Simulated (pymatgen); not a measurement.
# Neutron powder lines of YCrO₄

YCrO₄ (space group I4₁/amd, No. 141); a = 7.112 Å and c = 6.251 Å. This is a computed pattern, not a measured one: kinematic neutron intensities for neutrons of 1.225 Å from 5° to 60°, with the atoms at rest, nuclear scattering alone. Lines under 0.5 % of the strongest are left out.

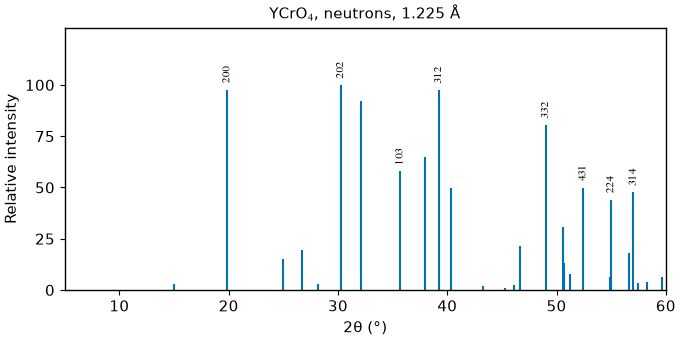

The highest line, (202), stands at 2θ = 30.25° (d = 2.348 Å). The next strongest, (200) at 19.84°, reaches 98 % of it. For every line h + k + l is even: the cell is body-centred, and the other reflections cancel. Towards low angles the pattern ends with (101) at 14.99°, from planes 4.695 Å apart.

Cost of the run (pymatgen, neutron powder pattern, YCrO4): 1.4 s of wall time on 1 thread of Arm Neoverse V1, shared host.
